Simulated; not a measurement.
**CoF2H8O4 (quartet): a spread of methods and bases**

How do the results and run time of CoF2H8O4 (quartet) respond when the settings are drawn wide?

Method: the settings change from run to run; program: unnamed code, Gaussian basis.

## (1) The relaxed structure

An earlier r2SCAN-D4/def2-SVP relaxation fixed the geometry.

15 atoms, charge 0, spin multiplicity 4.

Atoms are counted from 1 here; the program's logs count them from 0.

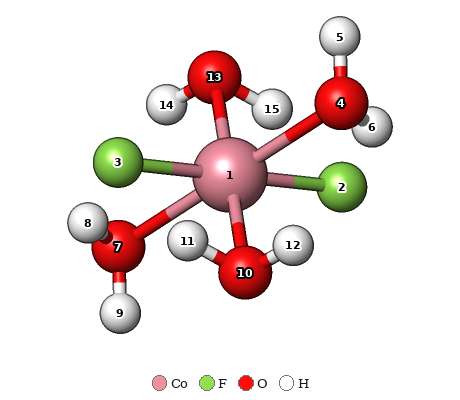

The geometry (cobalt pink, fluorine green, oxygen red, hydrogen white); atoms are numbered from 1 in the order of the file.

## (2) PBE0/6-31G*

Options: charge +1, multiplicity 1.

in.yaml

```yaml
crystal:
  periodic: [false, false, false]
  atoms:
    - {symbol: Co, position_ang: [0.000464, -0.001695, 0.000072]}
    - {symbol: F, position_ang: [0.560895, -0.730231, 1.743159]}
    - {symbol: F, position_ang: [-0.557449, 0.727176, -1.743822]}
    - {symbol: O, position_ang: [2.169482, 0.177703, 0.118558]}
    - {symbol: H, position_ang: [2.647654, -0.501756, -0.376637]}
    - {symbol: H, position_ang: [1.927665, -0.247172, 0.992028]}
    - {symbol: O, position_ang: [-2.169532, -0.173712, -0.119132]}
    - {symbol: H, position_ang: [-1.925154, 0.248050, -0.993454]}
    - {symbol: H, position_ang: [-2.642312, 0.510851, 0.374349]}
    - {symbol: O, position_ang: [0.061031, 2.135543, 0.207079]}
    - {symbol: H, position_ang: [-0.147496, 2.051178, -0.760347]}
    - {symbol: H, position_ang: [1.010134, 2.330014, 0.240681]}
    - {symbol: O, position_ang: [-0.065729, -2.138591, -0.205987]}
    - {symbol: H, position_ang: [-1.015128, -2.331820, -0.237353]}
    - {symbol: H, position_ang: [0.145493, -2.055508, 0.760806]}
basis:
  gaussian: {orbitals: "6-31G*"}
total_charge: 1
hamiltonian: {xc: {name: PBE0}}
output: {forces: true}
```

Command:

```sh
$ dft run in.yaml --threads 4 --pin off --events-out ev --progress --plain --max-ram 8704MiB
```

Log:

```text
Functional definition: PBE0
  name "PBE0"
  cite "Adamo & Barone, J. Chem. Phys. 110, 6158 (1999) doi:10.1063/1.478522"
  cite "Perdew, Burke & Ernzerhof, Phys. Rev. Lett. 77, 3865 (1996) doi:10.1103/PhysRevLett.77.3865"
  parent pbe
  parameter a = 0.25
  parameter kappa = 0.804
  parameter beta = 0.06672455060314922
  exchange = (1 - a)*pbe_x(kappa = kappa, mu = beta*pi^2/3) + a*exact_x
  correlation = pbe_c(beta = beta)
1332 factors; integrals over basis functions are off by at most 6.6e-4 eV
mean field evaluation 1: about -51332.9748 eV, gradient 9.6e1 eV
mean field evaluation 2: about -51304.4267 eV, gradient 1.7e2 eV
mean field evaluation 4: about -51347.1115 eV, gradient 8.0e0 eV
mean field evaluation 8: about -51347.6191 eV, gradient 1.5e0 eV
mean field evaluation 16: about -51347.6249 eV, gradient 1.1e-2 eV
mean field -51347.62492375 eV, -1886.9904112775 hartree, gradient 7.4e-5 eV, S^2 0.000000; 0 other end points of the search recorded, 0 dependent functions left out
the calculation of the forces begins
reference -51347.62497626 eV, -1886.9904132073 hartree; 42, 42 occupied and 100, 100 virtual orbitals, 1332 factors
Total energy: -51347.62497626 eV, -1886.9904132073 hartree
Atom 0 at     0.000464    -0.001695     0.000072 Å, force    -0.006034     0.009746    -0.001170 eV/Å
Atom 1 at     0.560895    -0.730231     1.743159 Å, force    -0.869299     1.012143    -2.107147 eV/Å
Atom 2 at    -0.557449     0.727176    -1.743822 Å, force     0.863311    -1.012000     2.105846 eV/Å
Atom 3 at     2.169482     0.177703     0.118558 Å, force    -2.385874    -0.253726     0.137892 eV/Å
Atom 4 at     2.647654    -0.501756    -0.376637 Å, force     0.226501    -0.142820    -0.386613 eV/Å
Atom 5 at     1.927665    -0.247172     0.992028 Å, force     0.552468     0.106087     0.268654 eV/Å
Atom 6 at    -2.169532    -0.173712    -0.119132 Å, force     2.387760     0.246058    -0.133689 eV/Å
Atom 7 at    -1.925154     0.248050    -0.993454 Å, force    -0.552697    -0.106653    -0.269643 eV/Å
Atom 8 at    -2.642312     0.510851     0.374349 Å, force    -0.227500     0.140564     0.387617 eV/Å
Atom 9 at     0.061031     2.135543     0.207079 Å, force    -0.269246    -2.436842    -0.362942 eV/Å
Atom 10 at    -0.147496     2.051178    -0.760347 Å, force    -0.140230     0.582115    -0.164416 eV/Å
Atom 11 at     1.010134     2.330014     0.240681 Å, force     0.335553     0.251074     0.185210 eV/Å
Atom 12 at    -0.065729    -2.138591    -0.205987 Å, force     0.282175     2.431931     0.359849 eV/Å
Atom 13 at    -1.015128    -2.331820    -0.237353 Å, force    -0.337927    -0.247692    -0.184645 eV/Å
Atom 14 at     0.145493    -2.055508     0.760806 Å, force     0.141038    -0.579986     0.165196 eV/Å
Dipole moment:     0.002061     0.001038    -0.000028 e Å
```

Run time: 4.7 s. Hardware: 4 threads of Arm Neoverse V1, shared host.

Largest force 2.494 eV/Å.

## (3) HSE06/def2-SVP

This run has atoms shaken by 0.08 Å, D4 dispersion, the search for lower states set to off.

in.yaml

```yaml
crystal:
  periodic: [false, false, false]
  atoms:
    - {symbol: Co, position_ang: [-0.014101, -0.035536, -0.025085]}
    - {symbol: F, position_ang: [0.699792, -0.708653, 1.767615]}
    - {symbol: F, position_ang: [-0.495271, 0.725273, -1.668475]}
    - {symbol: O, position_ang: [2.253031, 0.333349, 0.080044]}
    - {symbol: H, position_ang: [2.538691, -0.419821, -0.455501]}
    - {symbol: H, position_ang: [1.923878, -0.210676, 0.972402]}
    - {symbol: O, position_ang: [-2.221834, -0.192336, -0.104201]}
    - {symbol: H, position_ang: [-1.978634, 0.357031, -1.066187]}
    - {symbol: H, position_ang: [-2.573598, 0.420421, 0.487733]}
    - {symbol: O, position_ang: [0.022953, 1.969497, 0.224736]}
    - {symbol: H, position_ang: [-0.241310, 2.078009, -0.866459]}
    - {symbol: H, position_ang: [1.041675, 2.296268, 0.243799]}
    - {symbol: O, position_ang: [-0.227029, -2.268135, -0.164964]}
    - {symbol: H, position_ang: [-1.084387, -2.318349, -0.152291]}
    - {symbol: H, position_ang: [0.153660, -2.092760, 0.717396]}
basis:
  gaussian: {orbitals: def2-SVP}
magnetization: {spin_polarized: true, initial_magnetization: 3}
hamiltonian: {xc: {name: HSE06}, dispersion: d4}
scf: {lower_state_search: off}
```

Same command.

Log:

```text
Functional definition: HSE06
  name "HSE06"
  cite "Heyd, Scuseria & Ernzerhof, J. Chem. Phys. 118, 8207 (2003) doi:10.1063/1.1564060"
  cite "Krukau, Vydrov, Izmaylov & Scuseria, J. Chem. Phys. 125, 224106 (2006) doi:10.1063/1.2404663"
  cite "Heyd & Scuseria, J. Chem. Phys. 120, 7274 (2004) doi:10.1063/1.1668634"
  cite "Ernzerhof & Perdew, J. Chem. Phys. 109, 3313 (1998) doi:10.1063/1.476928"
  cite "Perdew, Burke & Ernzerhof, Phys. Rev. Lett. 77, 3865 (1996) doi:10.1103/PhysRevLett.77.3865"
  parent pbe
  parameter a = 0.25
  parameter omega = 0.11/bohr
  # The whole range is PBE's own exchange, as in plane waves. The composition of these papers is wPBEh.
  exchange = pbe_x - a*pbe_x_sr(omega) + a*exact_x_sr(omega)
  correlation = pbe_c
these checks for a lower state are left out or cut short: stability, starts, cluster_reference, orbital_swaps, neighbouring_geometries, increment
1516 factors; integrals over basis functions are off by at most 1.5e-3 eV
118 factors; integrals over basis functions are off by at most 2.7e-7 eV
mean field evaluation 1: about -51332.5921 eV, gradient 6.0e1 eV
mean field evaluation 2: about -51322.8390 eV, gradient 8.1e1 eV
mean field evaluation 4: about -51344.9850 eV, gradient 2.6e0 eV
mean field evaluation 8: about -51345.4003 eV, gradient 7.1e-1 eV
mean field evaluation 16: about -51345.4279 eV, gradient 1.4e-1 eV
mean field -51345.44153872 eV, -1886.9101733579 hartree, gradient 2.0e-6 eV, S^2 3.752618; 0 other end points of the search recorded, 0 dependent functions left out
reference -51345.44160946 eV, -1886.9101759575 hartree; 44, 41 occupied and 111, 114 virtual orbitals, 1516 factors
Total energy: -51345.65450436 eV, -1886.9179997008 hartree
Checks for a lower state left out: stability, starts, cluster_reference, orbital_swaps, neighbouring_geometries, increment
```

Run time: 7.5 s. Hardware: 4 threads of Arm Neoverse V1, shared host.

⟨S²⟩ 3.753.

## (4) rPW86-PBE/6-31G*

Options: multiplicity 6.

in.yaml

```yaml
crystal:
  periodic: [false, false, false]
  atoms:
    - {symbol: Co, position_ang: [0.000464, -0.001695, 0.000072]}
    - {symbol: F, position_ang: [0.560895, -0.730231, 1.743159]}
    - {symbol: F, position_ang: [-0.557449, 0.727176, -1.743822]}
    - {symbol: O, position_ang: [2.169482, 0.177703, 0.118558]}
    - {symbol: H, position_ang: [2.647654, -0.501756, -0.376637]}
    - {symbol: H, position_ang: [1.927665, -0.247172, 0.992028]}
    - {symbol: O, position_ang: [-2.169532, -0.173712, -0.119132]}
    - {symbol: H, position_ang: [-1.925154, 0.248050, -0.993454]}
    - {symbol: H, position_ang: [-2.642312, 0.510851, 0.374349]}
    - {symbol: O, position_ang: [0.061031, 2.135543, 0.207079]}
    - {symbol: H, position_ang: [-0.147496, 2.051178, -0.760347]}
    - {symbol: H, position_ang: [1.010134, 2.330014, 0.240681]}
    - {symbol: O, position_ang: [-0.065729, -2.138591, -0.205987]}
    - {symbol: H, position_ang: [-1.015128, -2.331820, -0.237353]}
    - {symbol: H, position_ang: [0.145493, -2.055508, 0.760806]}
basis:
  gaussian: {orbitals: "6-31G*"}
magnetization: {spin_polarized: true, initial_magnetization: 5}
hamiltonian: {xc: {name: rPW86-PBE}}
output: {forces: true}
```

Launched as before.

Log:

```text
Functional definition: rPW86-PBE
  name "rPW86-PBE"
  cite "Murray, Lee & Langreth, J. Chem. Theory Comput. 5, 2754 (2009) doi:10.1021/ct900365q"
  cite "Perdew, Burke & Ernzerhof, Phys. Rev. Lett. 77, 3865 (1996) doi:10.1103/PhysRevLett.77.3865"
  parent pbe
  exchange = rpw86_x
  correlation = pbe_c
1556 factors; their error is unknown
mean field evaluation 1: about -51392.3629 eV, gradient 8.5e1 eV
mean field evaluation 2: about -51141.3625 eV, gradient 2.8e2 eV
mean field evaluation 4: about -51400.4001 eV, gradient 7.6e1 eV
mean field evaluation 8: about -51416.1344 eV, gradient 8.3e-1 eV
mean field evaluation 16: about -51416.0675 eV, gradient 2.9e-2 eV
mean field evaluation 32: about -51416.0675 eV, gradient 2.8e-5 eV
mean field evaluation 64: about -51415.9919 eV, gradient 4.7e-1 eV
mean field evaluation 96: about -51415.7949 eV, gradient 9.4e-1 eV
mean field -51416.06752251 eV, -1889.5056303898 hartree, gradient 8.2e-6 eV, S^2 8.752028; 10 other end points of the search recorded, 0 dependent functions left out
the calculation of the forces begins
reference -51416.06768510 eV, -1889.5056363651 hartree; 45, 40 occupied and 97, 102 virtual orbitals, 1556 factors
Total energy: -51416.06768510 eV, -1889.5056363651 hartree
Atom 0 at     0.000464    -0.001695     0.000072 Å, force    -0.000375    -0.003921     0.004484 eV/Å
Atom 1 at     0.560895    -0.730231     1.743159 Å, force    -0.574048     0.446441    -0.282713 eV/Å
Atom 2 at    -0.557449     0.727176    -1.743822 Å, force     0.574124    -0.446195     0.276808 eV/Å
Atom 3 at     2.169482     0.177703     0.118558 Å, force    -0.694296     1.312377     0.352025 eV/Å
Atom 4 at     2.647654    -0.501756    -0.376637 Å, force     0.606816    -1.072653    -0.900392 eV/Å
Atom 5 at     1.927665    -0.247172     0.992028 Å, force     0.502704    -0.123061     0.481750 eV/Å
Atom 6 at    -2.169532    -0.173712    -0.119132 Å, force     0.685796    -1.309964    -0.347444 eV/Å
Atom 7 at    -1.925154     0.248050    -0.993454 Å, force    -0.501361     0.120571    -0.483425 eV/Å
Atom 8 at    -2.642312     0.510851     0.374349 Å, force    -0.599630     1.074202     0.898169 eV/Å
Atom 9 at     0.061031     2.135543     0.207079 Å, force    -1.160868    -0.304150     0.540534 eV/Å
Atom 10 at    -0.147496     2.051178    -0.760347 Å, force    -0.133176     0.522743    -0.565392 eV/Å
Atom 11 at     1.010134     2.330014     0.240681 Å, force     1.321020     0.265530     0.096751 eV/Å
Atom 12 at    -0.065729    -2.138591    -0.205987 Å, force     1.162178     0.301985    -0.545658 eV/Å
Atom 13 at    -1.015128    -2.331820    -0.237353 Å, force    -1.324400    -0.263259    -0.093912 eV/Å
Atom 14 at     0.145493    -2.055508     0.760806 Å, force     0.135514    -0.520644     0.568414 eV/Å
Dipole moment:     0.000577     0.001288     0.000273 e Å
```

Run time: 36 s. Hardware: 4 threads of Arm Neoverse V1, shared host.

Largest force 1.526 eV/Å, dipole 0.01 D, ⟨S²⟩ 8.752.

## (5) The runs in one table

| level | charge | multiplicity | geometry | functions | energy (eV) | time |
| --- | --- | --- | --- | --- | --- | --- |
| PBE0/6-31G* | 1 | 1 | relaxed | 142 | -51347.625 | 4.7 s |
| HSE06/def2-SVP | 0 | 4 | shaken | 155 | -51345.655 | 7.5 s |
| rPW86-PBE/6-31G* | 0 | 6 | relaxed | 142 | -51416.068 | 36 s |

## (6) What came out

| quantity | value |
| --- | --- |
| runs | 3 |
| quickest | PBE0/6-31G*, 4.7 s |
| slowest | rPW86-PBE/6-31G*, 36 s |

**Reading.** The runs differ in state or geometry as well as level, so their energies can't be set against each other. Run time spans a factor of 8, from PBE0/6-31G* to rPW86-PBE/6-31G*. The jobs differ in tasks and options as well as level.
